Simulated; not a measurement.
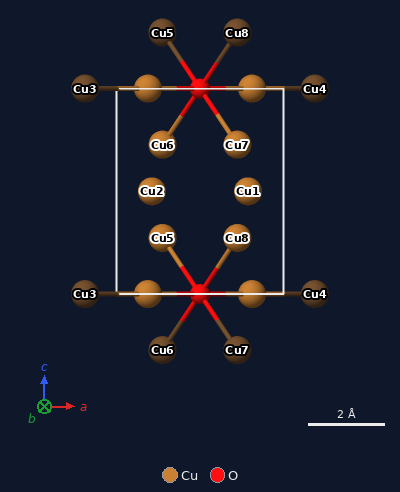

Fig. 1: The structure as given in the input (ball-and-stick view of the cell of the calculation, along the b axis; neighbours outside the cell are drawn fainter; atoms are numbered from 1 in the order of the input). An atom can appear more than once, as a periodic image.

Cu8O: single-point calculation (part 1 of 2)

Cu8O (9 atoms in the cell), computed with DFT r2SCAN, scalar-relativistic, plane waves, PAW, spin-polarised.

The structure derives from a Materials Project entry. It belongs to a series of runs on one base structure; here: structure listed in a database for this formula (Cmmm, No. 65). Figures and captions count atoms from 1; the log counts them from 0 in places.

**Input**
```yaml
crystal:
  lattice:
    - [3.087784, -3.15959, 0.0]
    - [3.087784, 3.15959, 0.0]
    - [0.0, 0.0, 5.436576]
  atoms:
    - { symbol: Cu, position: [0.78791, 0.78791, 0.5], spin: 1.0 }
    - { symbol: Cu, position: [0.21209, 0.21209, 0.5], spin: 1.0 }
    - { symbol: Cu, position: [0.811801, 0.811801, 0.0], spin: 1.0 }
    - { symbol: Cu, position: [0.188199, 0.188199, 0.0], spin: 1.0 }
    - { symbol: Cu, position: [0.275838, 0.724162, 0.272837], spin: 1.0 }
    - { symbol: Cu, position: [0.275838, 0.724162, 0.727163], spin: 1.0 }
    - { symbol: Cu, position: [0.724162, 0.275838, 0.727163], spin: 1.0 }
    - { symbol: Cu, position: [0.724162, 0.275838, 0.272837], spin: 1.0 }
    - { symbol: O, position: [0.5, 0.5, 0.0] }
basis:
  ecutwfc: 500
kpoints:
  mp_grid: { grid: [4, 4, 4] }
hamiltonian:
  xc: r2scan
scf:
  occupations: { method: gaussian, width: 0.1 }
  lower_state_search: "off"
output:
  forces: true
  stress: true
  eigenvalues: true
  populations: true
magnetization:
  spin_polarized: true
```

Hardware: 1 thread of Arm Neoverse V2, 24 GiB of memory available, shared host.

Run as:
```bash
dft run input.yaml --threads 1 --pin off --max-ram 3072MiB --backend cpu --events-out ev --progress --plain --runs-dir out
```

**The program's output**
```
Engine: dft, aarch64-unknown-linux-gnu
Pseudopotentials: kind: paw
Pseudopotential: Cu, paw, valence charge 19, recommended cutoff 500 eV (meta_gga), Cu.paw
Pseudopotential: O, paw, valence charge 6, recommended cutoff 500 eV (meta_gga), O.paw
Functional definition: r2SCAN
  parameter k0 = 0.174
  parameter k1 = 0.065
  parameter a1 = 4.9479
  exchange = r2scan_x(k0 = k0, k1 = k1, a1 = a1)
  correlation = r2scan_c
Crystal: 9 atoms, lattice volume = 106.080 Å³
Basis set: ecut = 500 eV, 2667 PW (Γ), exchange–correlation on 144×144×160 points (64 copies of the dense FFT grid, shifted against one another)
Bands: 100, of which v1, the nominal top of the filled ones, is band 79 counted from 1 (78 counted from 0)
Symmetry: 8 space group operations
Space group: Cmmm (ITA 65), of the structure as read, at distance tolerance 4.7e-5 Å
Magnetic group: BNS 65.481 (UNI 579), of the structure as read, at distance tolerance 4.7e-5 Å
k-points: 21 of 64
Non-local potential: Cu, projectors of the file, l = 0: 3, l = 1: 2, l = 2: 3, l = 3: 1
Non-local potential: O, projectors of the file, l = 0: 2, l = 1: 2, l = 2: 1
PAW form: soft (Blöchl's): semilocal exchange-correlation on the pseudo side does not see the compensation charge
PAW frozen core: Cu, regenerated for the run's functional (the file was generated under x = pbe(κ = 0.804, μ = 0.2195149727645171), c = pbe(β = 0.06672455060314922))
PAW frozen core: O, regenerated for the run's functional (the file was generated under x = pbe(κ = 0.804, μ = 0.2195149727645171), c = pbe(β = 0.06672455060314922))
PAW one-centre angular grid: Cu, 590 points (default); XC on 160 Gauss nodes
PAW one-centre angular grid: O, 302 points (default); XC on 160 Gauss nodes
Initial density: superposition of atomic densities (chi_scale 0.1, normalization cell, long waves kept (reshape's long-wave potential 0.25 eV rms))
Starting moments: Σ|m| = 8 μB on 8 of 9 sites
Initial wavefunctions: pseudopotential atomic-orbital guess
Functional: x = r2scan, c = r2scan; τ floored in thin density (d = 2e-4 eV/Å³)
SCF iter   1: F=-53598.684868 eV  HF=-53617.458323 eV  |F-HF|=1.88e1  |Δ(HF+E_count)|=         —  Δρ=1.54e-1 (↑1.54e-1 ↓8.75e-2)  dr2=2.49e1  dr2_τ=1.46e-1  dr2_m=1.11e1  M=1.118 μB ∫|m|=1.730 μB  β_m=0.30  ethr=3.10e-3  ⟨swp⟩=5.0  Hψ=13062  notcnv=0  defer=78
preconditioner: auto → Kerker (q_TF=auto, 2.916 Å⁻¹)  [metal: Δε(μ)=0.027 eV  Ē_g=11.851 eV  σ=0.100 eV  W_gap=0.15  n_scr=40 (ndim 8)  ℏωp=35.0 eV  f_vac=0.000  D(μ)=3.44/eV (n_scr^D=28)]
spin=Collinear: Kerker preconditioning applied to the charge; magnetization (m = ρ↑ − ρ↓) channel mixes plain (no charge-response kernel on spin).
SCF iter   2: F=-53612.628424 eV  HF=-53615.710253 eV  |F-HF|=3.08e0  |Δ(HF+E_count)|=    1.75e0  Δρ=9.76e-2 (↑9.76e-2 ↓7.99e-2)  dr2=6.16e0  dr2_τ=9.02e-2  dr2_m=7.16e0  M=0.588 μB ∫|m|=1.117 μB  β_m=0.30  ethr=3.10e-3  ⟨swp⟩=2.2  Hψ=7279  notcnv=0  defer=595  κ⁻¹=1.0e0(r=1)
SCF iter   3: F=-53614.073340 eV  HF=-53615.968774 eV  |F-HF|=1.90e0  |Δ(HF+E_count)|=   2.59e-1  Δρ=7.53e-2 (↑7.53e-2 ↓5.49e-2)  dr2=3.72e0  dr2_τ=3.66e-2  dr2_m=3.84e0  M=0.488 μB ∫|m|=0.970 μB  β_m=0.30  ethr=3.10e-3  ⟨swp⟩=2.0  Hψ=5368  notcnv=0  defer=595  κ⁻¹=1.5e-1(r=2)
SCF iter   4: F=-53615.323128 eV  HF=-53616.033275 eV  |F-HF|=7.10e-1  |Δ(HF+E_count)|=   6.45e-2  Δρ=5.30e-2 (↑5.30e-2 ↓4.38e-2)  dr2=1.71e0  dr2_τ=1.91e-2  dr2_m=2.14e0  M=0.419 μB ∫|m|=0.782 μB  β_m=0.30  ethr=2.35e-3  ⟨swp⟩=2.0  Hψ=5111  notcnv=0  defer=602  κ⁻¹=6.7e-3(r=3)
SCF iter   5: F=-53616.051408 eV  HF=-53615.853940 eV  |F-HF|=1.97e-1  |Δ(HF+E_count)|=   1.79e-1  Δρ=4.65e-2 (↑2.68e-2 ↓4.65e-2)  dr2=4.01e-1  dr2_τ=1.11e-2  dr2_m=1.25e0  M=0.308 μB ∫|m|=0.613 μB  β_m=0.30  ethr=1.08e-3  ⟨swp⟩=2.5  Hψ=6178  notcnv=0  defer=608  κ⁻¹=2.7e-3(r=4)
SCF iter   6: F=-53616.110519 eV  HF=-53616.019014 eV  |F-HF|=9.15e-2  |Δ(HF+E_count)|=   1.65e-1  Δρ=3.64e-2 (↑1.97e-2 ↓3.64e-2)  dr2=3.17e-1  dr2_τ=5.84e-3  dr2_m=7.20e-1  M=0.231 μB ∫|m|=0.492 μB  β_m=0.30  ethr=2.54e-4  ⟨swp⟩=2.0  Hψ=5129  notcnv=0  defer=611  κ⁻¹=1.5e-4(r=5)
SCF iter   7: F=-53616.168654 eV  HF=-53616.151171 eV  |F-HF|=1.75e-2  |Δ(HF+E_count)|=   1.32e-1  Δρ=2.54e-2 (↑1.66e-2 ↓2.54e-2)  dr2=8.73e-2  dr2_τ=3.10e-3  dr2_m=4.21e-1  M=0.167 μB ∫|m|=0.396 μB  β_m=0.30  ethr=2.01e-4  ⟨swp⟩=2.4  Hψ=5523  notcnv=0  defer=611  κ⁻¹=6.9e-5(r=6)
SCF iter   8: F=-53616.189969 eV  HF=-53616.113285 eV  |F-HF|=7.67e-2  |Δ(HF+E_count)|=   3.79e-2  Δρ=1.87e-2 (↑1.87e-2 ↓1.34e-2)  dr2=2.27e-2  dr2_τ=1.78e-3  dr2_m=2.45e-1  M=0.126 μB ∫|m|=0.320 μB  β_m=0.35  ethr=5.53e-5  ⟨swp⟩=2.0  Hψ=6622  notcnv=0  defer=611
Mixer restart at iter 8: flushing history
spin-set hold released at iteration 8 (site moments contracting): the magnetisation degrees of freedom join the quasi-Newton model from the next iteration; the mixer history was flushed
SCF iter   9: F=-53616.202270 eV  HF=-53616.159724 eV  |F-HF|=4.25e-2  |Δ(HF+E_count)|=   4.64e-2  Δρ=1.37e-2 (↑1.37e-2 ↓9.44e-3)  dr2=1.29e-2  dr2_τ=8.76e-4  dr2_m=1.27e-1  M=0.094 μB ∫|m|=0.259 μB  β_m=0.30  ethr=1.44e-5  ⟨swp⟩=2.2  Hψ=6235  notcnv=0  defer=614  κ⁻¹=1.0e0(r=1)
SCF iter  10: F=-53616.208626 eV  HF=-53616.212139 eV  |F-HF|=3.51e-3  |Δ(HF+E_count)|=   5.24e-2  Δρ=2.34e-3 (↑2.34e-3 ↓1.53e-3)  dr2=1.11e-2  dr2_τ=1.80e-5  dr2_m=2.83e-4  M=0.011 μB ∫|m|=0.086 μB  β_m=0.30  ethr=8.19e-6  ⟨swp⟩=2.0  Hψ=7311  notcnv=0  defer=614  κ⁻¹=6.9e-3(r=2)
SCF iter  11: F=-53616.208795 eV  HF=-53616.212146 eV  |F-HF|=3.35e-3  |Δ(HF+E_count)|=   7.52e-6  Δρ=2.28e-3 (↑2.28e-3 ↓1.51e-3)  dr2=1.07e-2  dr2_τ=1.82e-5  dr2_m=2.67e-4  M=0.011 μB ∫|m|=0.085 μB  β_m=0.31  ethr=7.02e-6  ⟨swp⟩=1.0  Hψ=3746  notcnv=0  defer=614  κ⁻¹=5.1e-6(r=3)
SCF iter  12: F=-53616.213509 eV  HF=-53616.212797 eV  |F-HF|=7.11e-4  |Δ(HF+E_count)|=   6.51e-4  Δρ=4.86e-4 (↑3.07e-4 ↓4.86e-4)  dr2=1.87e-4  dr2_τ=2.82e-6  dr2_m=3.58e-5  M=-0.000 μB ∫|m|=0.020 μB  β_m=0.33  ethr=6.78e-6  ⟨swp⟩=2.1  Hψ=6220  notcnv=0  defer=614  κ⁻¹=7.3e-7(r=4)
SCF iter  13: F=-53616.213625 eV  HF=-53616.213205 eV  |F-HF|=4.20e-4  |Δ(HF+E_count)|=   4.08e-4  Δρ=5.36e-4 (↑4.06e-4 ↓5.36e-4)  dr2=3.53e-4  dr2_τ=1.14e-6  dr2_m=1.17e-5  M=-0.001 μB ∫|m|=0.011 μB  β_m=0.30  ethr=1.19e-7  ⟨swp⟩=2.0  Hψ=6361  notcnv=0  defer=614  κ⁻¹=6.8e-7(r=5)
SCF iter  14: F=-53616.213734 eV  HF=-53616.213731 eV  |F-HF|=2.48e-6  |Δ(HF+E_count)|=   5.26e-4  Δρ=2.96e-4 (↑2.01e-4 ↓2.96e-4)  dr2=1.32e-4  dr2_τ=4.50e-7  dr2_m=3.69e-6  M=-0.000 μB ∫|m|=0.008 μB  β_m=0.30  ethr=1.19e-7  ⟨swp⟩=2.0  Hψ=7066  notcnv=0  defer=614  κ⁻¹=3.4e-7(r=6)
SCF iter  15: F=-53616.213755 eV  HF=-53616.213750 eV  |F-HF|=4.73e-6  |Δ(HF+E_count)|=   1.87e-5  Δρ=1.14e-4 (↑6.00e-5 ↓1.14e-4)  dr2=2.41e-5  dr2_τ=5.24e-8  dr2_m=1.99e-6  M=0.000 μB ∫|m|=0.007 μB  β_m=0.30  ethr=8.33e-8  ⟨swp⟩=2.1  Hψ=6313  notcnv=0  defer=614  κ⁻¹=3.4e-7(r=7)
SCF iter  16: F=-53616.213771 eV  HF=-53616.213766 eV  |F-HF|=5.23e-6  |Δ(HF+E_count)|=   1.57e-5  Δρ=6.83e-5 (↑6.83e-5 ↓5.07e-5)  dr2=1.14e-5  dr2_τ=2.99e-8  dr2_m=2.96e-7  M=0.000 μB ∫|m|=0.003 μB  β_m=0.35  ethr=1.53e-8  ⟨swp⟩=2.0  Hψ=5526  notcnv=0  defer=614  κ⁻¹=2.8e-7(r=8)
SCF iter  17: F=-53616.213775 eV  HF=-53616.213775 eV  |F-HF|=3.39e-7  |Δ(HF+E_count)|=   9.34e-6  Δρ=4.05e-5 (↑4.05e-5 ↓3.51e-5)  dr2=5.66e-6  dr2_τ=1.32e-8  dr2_m=6.02e-8  M=-0.000 μB ∫|m|=0.001 μB  β_m=0.30  ethr=7.22e-9  ⟨swp⟩=2.3  Hψ=5363  notcnv=0  defer=614  κ⁻¹=4.6e-7(r=8)
SCF iter  18: F=-53616.213777 eV  HF=-53616.213775 eV  |F-HF|=1.98e-6  |Δ(HF+E_count)|=   2.37e-7  Δρ=3.01e-5 (↑1.53e-5 ↓3.01e-5)  dr2=1.45e-6  dr2_τ=5.12e-9  dr2_m=1.54e-7  M=-0.000 μB ∫|m|=0.002 μB  β_m=0.30  ethr=3.58e-9  ⟨swp⟩=2.0  Hψ=6205  notcnv=0  defer=614  κ⁻¹=6.8e-6(r=8)
SCF iter  19: F=-53616.213778 eV  HF=-53616.213775 eV  |F-HF|=2.38e-6  |Δ(HF+E_count)|=   4.83e-7  Δρ=2.09e-5 (↑2.09e-5 ↓9.95e-6)  dr2=2.58e-7  dr2_τ=1.20e-9  dr2_m=1.69e-7  M=-0.000 μB ∫|m|=0.002 μB  β_m=0.59  ethr=9.15e-10  ⟨swp⟩=2.0  Hψ=5307  notcnv=0  defer=614  κ⁻¹=2.7e-6(r=8)
SCF iter  20: F=-53616.213778 eV  HF=-53616.213778 eV  |F-HF|=1.05e-7  |Δ(HF+E_count)|=   2.70e-6  Δρ=1.13e-5 (↑1.03e-5 ↓1.13e-5)  dr2=2.76e-7  dr2_τ=5.79e-10  dr2_m=6.15e-9  M=0.000 μB ∫|m|=0.000 μB  β_m=0.42  ethr=6.33e-11  ⟨swp⟩=10.2  Hψ=22158  notcnv=0  κ⁻¹=5.3e-5(r=8)
SCF iter  21: F=-53616.213778 eV  HF=-53616.213778 eV  |F-HF|=4.72e-8  |Δ(HF+E_count)|=   1.01e-7  Δρ=7.49e-6 (↑7.49e-6 ↓5.42e-6)  dr2=9.99e-8  dr2_τ=1.82e-10  dr2_m=4.52e-9  M=0.000 μB ∫|m|=0.000 μB  β_m=0.31  ethr=6.33e-11  ⟨swp⟩=2.1  Hψ=12513  notcnv=0  κ⁻¹=2.0e-5(r=8)
iter 22 did not close the SCF: its close was put off for a magnetic moment that had not settled (scf_convergence_deferred on its scf_iter line)
SCF iter  22: F=-53616.213778 eV  HF=-53616.213778 eV  |F-HF|=5.89e-8  |Δ(HF+E_count)|=   1.65e-8  Δρ=3.22e-6 (↑3.12e-6 ↓3.22e-6)  dr2=7.93e-9  dr2_τ=7.48e-11  dr2_m=5.15e-9  M=0.000 μB ∫|m|=0.000 μB  β_m=0.37  ethr=6.32e-11  ⟨swp⟩=3.0  Hψ=11012  notcnv=0  κ⁻¹=2.4e-5(r=8)
iter 23 did not close the SCF: its close was put off for a magnetic moment that had not settled (scf_convergence_deferred on its scf_iter line)
SCF iter  23: F=-53616.213778 eV  HF=-53616.213778 eV  |F-HF|=1.37e-9  |Δ(HF+E_count)|=   7.22e-8  Δρ=9.25e-7 (↑7.85e-7 ↓9.25e-7)  dr2=1.24e-9  dr2_τ=6.61e-12  dr2_m=2.77e-10  M=0.000 μB ∫|m|=0.000 μB  β_m=0.30  ethr=5.02e-12  ⟨swp⟩=1.3  Hψ=11397  notcnv=0  κ⁻¹=4.6e-6(r=8)
SCF iter  24: F=-53616.213778 eV  HF=-53616.213778 eV  |F-HF|=2.09e-9  |Δ(HF+E_count)|=  7.28e-12  Δρ=8.21e-7 (↑6.73e-7 ↓8.21e-7)  dr2=6.89e-10  dr2_τ=4.06e-12  dr2_m=1.04e-10  M=-0.000 μB ∫|m|=0.000 μB  ethr=1.00e-12  ⟨swp⟩=1.0  Hψ=11136  notcnv=0
WARN: the starting moments were not kept: the SCF closed with an absolute magnetisation of 3.5e-5 μB, where they sum to 8 μB in size (8 sites). That is at most 0.1 of that sum. Measured as dr2_m measures the in/out step, that magnetisation stands 1.8e-10 eV from none, at or under the dr2_threshold of 1.0e-7 eV: it is no larger than a step whose dr2_m would equal this threshold. The system may hold no moment; this SCF shows only that its start led to no more than that. To try another start: raise the starting moments (crystal.atoms[].spin, magnetization.per_species, magnetization.initial_magnetization, or on a non-collinear deck that types none of these the spinor_matrix: blocks that start its atoms; where the total moment is fixed, keep their sum and leave initial_magnetization as it is; typed ones take the place of any that the run laid by itself, positive ones on a crystal's lanthanoids without a Hubbard term where scf.initial_density.shell_occupations: [] is typed) or, if the notice of its spin-set hold's release reads "site moments contracting" or "site moments show no strong build", lengthen the hold (scf.mixing.spin_hold: { on: { confirm: 4 } }). Each may lead to a state that holds a moment. A second SCF, from the converged charge density, with the starting moments and any scf.initial_density.shell_occupations laid on it anew, would have followed, and was not run: the deck does not ask for one (magnetization.retry_lost_moments is false, the default). To let it run, set magnetization.retry_lost_moments: true and run the deck again, where that key's refused combinations let it; where memory then withholds it, that run's warning says so.
SCF 1 converged in 24 iterations: F = -53616.213778 eV  dr2 = 6.89e-10
  greatest PAW one-centre occupation: 1.000 electrons in one spin orbital (limit 2), on the Cu atom at site 7 (counted from 0), in its partial waves of l = 0
```

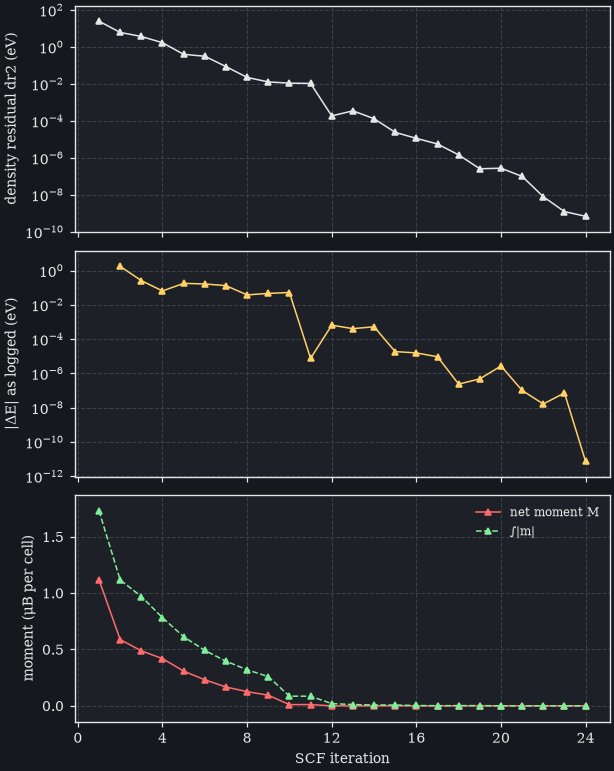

Fig. 2: Convergence of the self-consistent field: density residual dr2, size of the energy change and magnetic moment against the SCF iteration. The residual falls almost steadily, with no more than small rises. The net moment goes from 1.1 to 0.0 μB per cell, and ∫|m| falls to zero.
